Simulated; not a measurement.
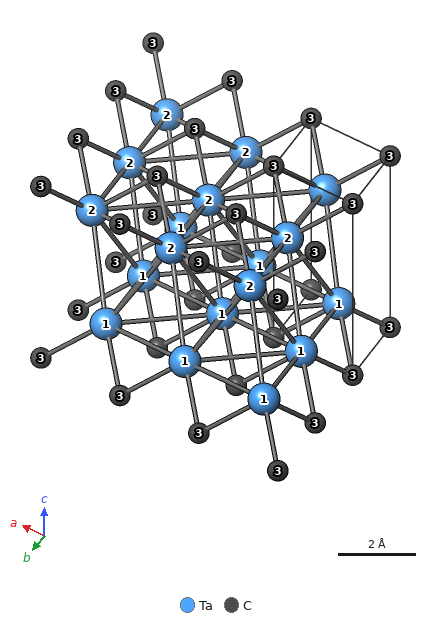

**Figure 1.** The input geometry (ball-and-stick view of the cell of the calculation, repeated 3 × 3 × 1, seen at an oblique angle; atoms are numbered from 1 in the order of the input). An atom can appear more than once, as a periodic image. Near neighbours in the periodic cell (some may lie outside the picture): Ta has 3 C at 2.18 Å and 12 Ta at 3.04 to 3.11 Å; C has 6 Ta at 2.18 Å.

# Single-point calculation of Ta2C

The run: single-point calculation of Ta2C (P-3m1, 3 atoms in the cell). Method and program: DFT PBE, scalar-relativistic, plane waves, PAW, no spin polarisation.

The structure derives from an entry of the Crystallography Open Database. Figures and captions count atoms from 1; the log counts them from 0 in places.

### The input
```yaml
crystal:
  lattice:
    - [3.1059007065, 0.0, 0.0]
    - [-1.5529503532, 2.6897889134, 0.0]
    - [0.0, 0.0, 4.9463999539]
  atoms:
    - { symbol: Ta, position: [0.3333333333, 0.6666666667, 0.25201] }
    - { symbol: Ta, position: [0.6666666667, 0.3333333333, 0.74799] }
    - { symbol: C, position: [0.0, 0.0, 0.0] }
basis:
  ecutwfc: 420
kpoints:
  mp_grid: { grid: [6, 6, 4] }
hamiltonian:
  xc: pbe
scf:
  occupations: { method: gaussian, width: 0.1 }
output:
  forces: true
  stress: true
  eigenvalues: true
```

Hardware: 4 threads of Intel Xeon @ 2.70GHz, 189 GiB of memory available, shared host.

Command:
```bash
dft run input.yaml --threads 4 --pin off --max-ram 9216MiB --backend cpu --events-out ev --progress --plain --runs-dir out
```

### What the program printed
```
Engine: dft, x86_64-unknown-linux-gnu
Pseudopotentials: kind: paw
Pseudopotential: Ta, paw, valence charge 13, recommended cutoff 420 eV (normal), Ta.paw
Pseudopotential: C, paw, valence charge 4, recommended cutoff 420 eV (normal), C.paw
Functional definition: PBE
  parameter kappa = 0.804
  parameter beta = 0.06672455060314922
  exchange = pbe_x(kappa = kappa, mu = beta*pi^2/3)
  correlation = pbe_c(beta = beta)
Crystal: 3 atoms, lattice volume = 41.323 Å³
Basis set: ecut = 420 eV, 809 PW (Γ), exchange–correlation on 48×48×72 points (8 copies of the dense FFT grid, shifted against one another)
Bands: 19, of which v1, the nominal top of the filled ones, is band 15 counted from 1 (14 counted from 0)
Symmetry: 12 space group operations
Space group: P-3m1 (ITA 164), of the structure as read, at distance tolerance 3.5e-5 Å
k-points: 24 of 144
Non-local potential: Ta, projectors of the file, l = 0: 3, l = 1: 2, l = 2: 2, l = 3: 1
Non-local potential: C, projectors of the file, l = 0: 2, l = 1: 2, l = 2: 1
PAW form: soft (Blöchl's): semilocal exchange-correlation on the pseudo side does not see the compensation charge
PAW one-centre angular grid: Ta, 590 points (default); XC on 64 Gauss nodes
PAW one-centre angular grid: C, 110 points (default); XC on 64 Gauss nodes
Initial density: superposition of atomic densities (neutral atoms: chi_scale 0, normalization atom), corrected by the library's trained network
Initial wavefunctions: pseudopotential atomic-orbital guess
Functional: x = pbe(κ = 0.804, μ = 0.2195149727645171), c = pbe(β = 0.06672455060314922)
SCF iter   1: F=—  HF=-20117.299417 eV  |F-HF|=—  |Δ(HF+E_count)|=         —  Δρ=8.05e-3  dr2=2.69e-2  ethr=1.77e-3  ⟨swp⟩=5.2  Hψ=2089  notcnv=0
preconditioner: auto → Kerker (q_TF=auto, 2.586 Å⁻¹)  [metal: Δε(μ)=0.094 eV  Ē_g=7.216 eV  σ=0.100 eV  W_gap=0.48  n_scr=10 (ndim 8)  ℏωp=21.6 eV  f_vac=0.000  D(μ)=0.65/eV (n_scr^D=2)]
SCF iter   2: F=—  HF=-20117.293621 eV  |F-HF|=—  |Δ(HF+E_count)|=   5.80e-3  Δρ=3.70e-3  dr2=4.80e-3  ethr=8.96e-5  ⟨swp⟩=1.2  Hψ=654  notcnv=0
SCF iter   3: F=—  HF=-20117.292722 eV  |F-HF|=—  |Δ(HF+E_count)|=   8.99e-4  Δρ=1.28e-3  dr2=7.37e-4  ethr=1.60e-5  ⟨swp⟩=2.0  Hψ=502  notcnv=0
SCF iter   4: F=—  HF=-20117.292554 eV  |F-HF|=—  |Δ(HF+E_count)|=   1.68e-4  Δρ=1.53e-4  dr2=9.83e-6  ethr=2.46e-6  ⟨swp⟩=2.0  Hψ=541  notcnv=0
SCF iter   5: F=—  HF=-20117.292546 eV  |F-HF|=—  |Δ(HF+E_count)|=   7.60e-6  Δρ=3.37e-5  dr2=4.25e-7  ethr=3.28e-8  ⟨swp⟩=2.0  Hψ=623  notcnv=0
SCF iter   6: F=-20117.292546 eV  HF=-20117.292546 eV  |F-HF|=9.71e-10  |Δ(HF+E_count)|=   6.98e-8  Δρ=5.40e-6  dr2=9.22e-9  ethr=3.33e-10  ⟨swp⟩=5.8  Hψ=2039  notcnv=0
SCF 1 converged in 6 iterations: F = -20117.292546 eV  dr2 = 9.22e-9
  greatest PAW one-centre occupation: 0.999 electrons in one spin orbital (limit 2), on the Ta atom at site 1 (counted from 0), in its partial waves of l = 0
SCF converged after 6 iterations
Free energy (F): -20117.292546 eV
Harris-Foulkes:  -20117.292546 eV  (|F-HF|=9.71e-10)
Internal energy: -20117.289696 eV  (E = F + TS)
E sigma→0 (E₀):  -20117.291121 eV
Entropy (-TS):   -0.002850 eV (-0.950 meV/atom)
Fermi energy:    18.565494 eV
--- Per-component energies (eV) ---
  E_band       = -191.037428
  E_kinetic    = 822.032633
  E_local      = -1188.938549  (includes V_loc(G=0)·N_el)
  E_nonlocal   = 54.939048
  E_hartree    = 411.790945
  E_xc         = -486.605452
  E_vxc        = -469.792317  (∫ρ·V_xc dr)
  E_paw        = -16892.427477  (= ΣΔE_a)
  E_vpaw       = -232.859001  (= ΣTr[D̂ρ^β])
  E_aug_tail   = 0.000281  (compensation charges beyond the density's cutoff)
  E_ewald      = -2838.081125
  E_smearing   = -0.002850  (= −TS)
  E_closure    = 0.000000  (closes the sum)
  Σ components = -20117.292546   (vs F -20117.292546, Δ=0.00e0)
--- Forces (eV/Å), atoms counted from 1 ---
  atom   1  Ta     0.00000000    -0.00000000     0.45235061
  atom   2  Ta    -0.00000000     0.00000000    -0.45235061
  atom   3  C     -0.00000000     0.00000000     0.00000000
  max |Σ_I F_I| component: 5.55e-17 eV/Å
--- Stress (GPa, compression-positive) ---
        3.966471       0.000000      -0.000000
        0.000000       3.966471      -0.000000
       -0.000000      -0.000000       3.637016
  P = ⅓ Tr σ = 3.8567 GPa (38.567 kbar)
--- Band table (eV; the first three rows and the last of 24) ---
  k-point 0: bands = ["-49.3082", "-49.2409", "-16.2932", "-15.6167", "-15.6167", "-15.5065", "-15.5065", "-15.4212", "5.5024", "11.6714", "14.8941", "14.8941", "15.4473", "18.5047", "19.0269", "19.0269", "19.6533", "19.6533", "20.8941"]
  k-point 1: bands = ["-49.2984", "-49.2508", "-16.1737", "-15.6008", "-15.6008", "-15.5553", "-15.5226", "-15.5226", "5.7279", "11.2748", "14.7679", "14.7679", "15.8455", "17.9008", "18.5770", "18.5770", "20.3076", "20.3076", "21.6119"]
  k-point 2: bands = ["-49.2747", "-49.2746", "-15.9100", "-15.8336", "-15.5665", "-15.5665", "-15.5570", "-15.5570", "5.9813", "10.8636", "14.6569", "14.6569", "16.7265", "16.9100", "18.2501", "18.2501", "21.4478", "21.4478", "21.9874"]
  k-point 23: bands = ["-49.2337", "-49.2337", "-16.1222", "-16.1222", "-16.0090", "-15.9673", "-15.5774", "-15.5774", "7.4384", "12.7740", "12.7740", "14.3584", "16.9833", "17.3652", "17.3652", "19.7821", "20.8825", "20.8825", "23.6227"]
```

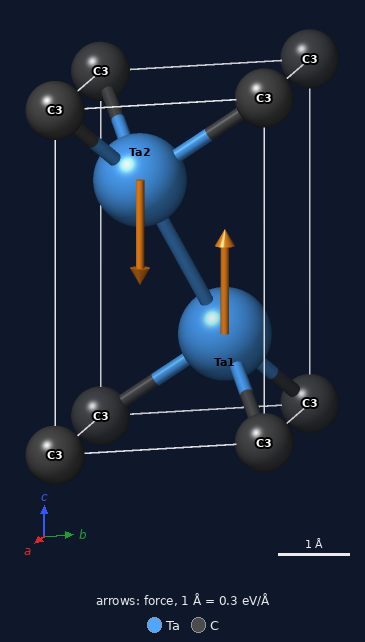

**Figure 2.** Forces on the atoms as orange arrows (ball-and-stick view of the cell of the calculation, seen slightly off an axis; atoms are numbered from 1 in the order of the input). The largest act on Ta1, Ta2 (0.45 eV/Å). The geometry is not a stationary point of this energy.

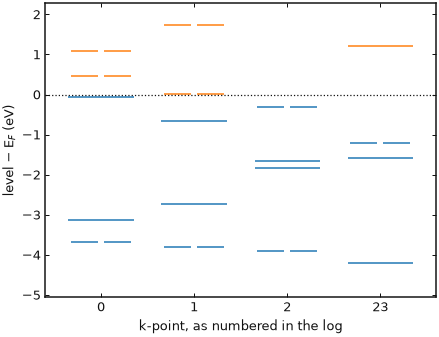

**Figure 3.** Kohn–Sham levels near the Fermi level (dotted) at the few k-points that the log prints; levels within 0.02 eV of each other stand side by side. The system is metallic on the full mesh.

### Results in brief

```tsv
quantity	value
outcome	converged
space group (tolerance 0.01 Å)	P-3m1 (164)
electrons treated	30
free energy	−20117.2925 eV
Fermi energy	18.565 eV
gap on the k-point mesh	none (metallic)
pressure	3.86 GPa
largest force (length of the vector)	0.452 eV/Å
wall time	0.67 s (CPU time 1.6 s)
peak memory	0.34 GiB
```

### Notes

Spin–orbit coupling is left out, which matters for Ta.
